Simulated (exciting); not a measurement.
Consider NaScSe2, space group R-3m.

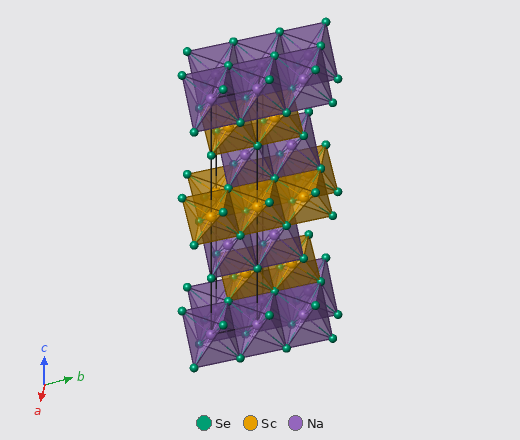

The structure (selenium teal, scandium orange, sodium purple). 1×2×1 conventional cells are drawn. Some periodic images of atoms are drawn too.

```
Se Sc Na
1.0
     1.95955    1.13135    6.90267
    -1.95955    1.13135    6.90267
     0.00000   -2.26269    6.90267
Se Sc Na
2 1 1
Direct
  0.76042 0.76042 0.76042
  0.23958 0.23958 0.23958
  0.50000 0.50000 0.50000
  0.00000 0.00000 0.00000
```

Absorber: atom 1, with 3 Sc at 2.72 Å and 3 Na at 2.98 Å (distorted octahedral, site symmetry 3m). Method: exciting, all-electron LAPW+lo, PBEsol, exchange and screened direct term (singlet BSE), 3×3×3 shifted k points, 37 conduction bands, |G+q| up to 3 bohr⁻¹, full RPA screening with nempty = 66, Lorentzian half width 1.17 eV.

Question: Predict the Se K near-edge structure at this level.

Bound core exciton? Yes on this mesh: the first bright state (over 5 % of the brightest) lies at -0.69 eV from the Kohn–Sham onset. Maxima (height): 1.5 eV (0.76) and 5.6 eV (1.00).

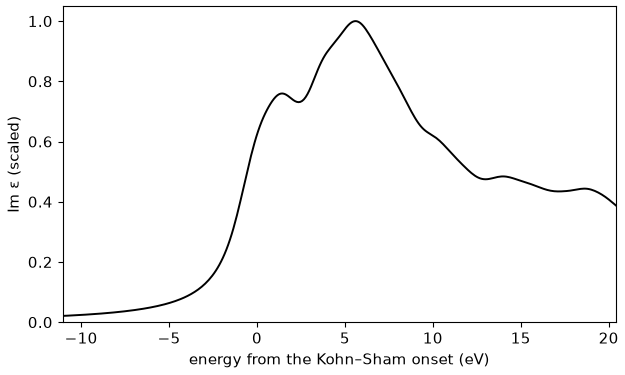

Energy from the Kohn–Sham onset, core level to the lowest empty state found on the meshes used; Im ε in relative units.

Binding energies aren't converged on 27 k points, and fine structure above the first lines is partly noise of the mesh. Exchange and the short-range direct term aren't converged in the kernel cutoff. The zero comes from the shifted mesh, which comes near the band minimum without meeting it. The Kohn–Sham onset, 12486 eV, is no photon energy (tabulated edge of the element: 12658 eV): the scale needs a rigid shift. Bands and screening come from semilocal DFT, whose small gap overscreens. Vibrations and energy-dependent lifetimes are left out. The structure is a published determination, not relaxed.

Measured cost of this study's runs, whether or not they are used above (exciting, PBEsol, LAPW, NaScSe2, 4 atoms, k-mesh 3×3×3), all on 4 MPI ranks of Intel Xeon 6975P-C (Granite Rapids), shared host:

| run | empty bands | runs | wall time |
| --- | --- | --- | --- |
| SCF | – | 2 | 30 s each |
| core-level BSE | 37 | 1 | 13 min |

Each time is that of one step. Some steps read the files of earlier runs, which need not all be listed here.

[Banner, clock and machine lines of the logs are left out without a mark of their own.]

[Logs are printed without paths, hosts, clocks, repeated set-up lines and the standing remarks that a program may print on its own settings, such as how far it seeks lower states.]

[Hosts, paths, dates, database ids (printed as entryN), source tags and the programs' standing remarks are cut or masked in the printed files.]
